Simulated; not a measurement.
# How the atoms sit in La₃Se₄

La₃Se₄ (space group I4̄3d, No. 220); a = 9.105 Å. This is the relaxed structure, by r²SCAN.

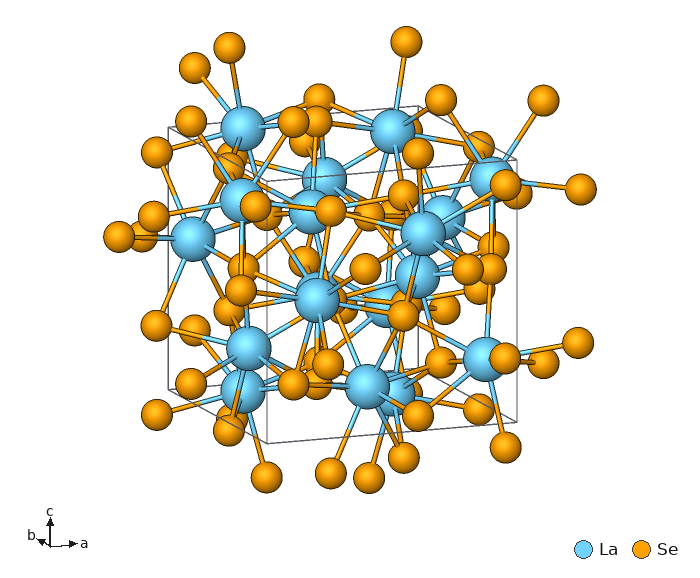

Thin lines mark the conventional cell. Atoms beyond the cell are drawn where they complete the neighbours of those inside.

Around each La lie eight Se, four at 3.07 Å and four at 3.24 Å. Each Se is bound to six La. Taken together, the bonds run through the whole crystal in three dimensions.

With 4 formula units in a cell of 754.9 Å³ the density is 6.45 g/cm³. Whether La₃Se₄ takes this structure at room conditions isn't tested here.

Measured cost: 5.6 min on 4 threads of Arm Neoverse N1, shared host (cell relaxation, r2SCAN, La3Se4, 14 atoms, k-mesh 6×6×6, cutoff 500 eV).
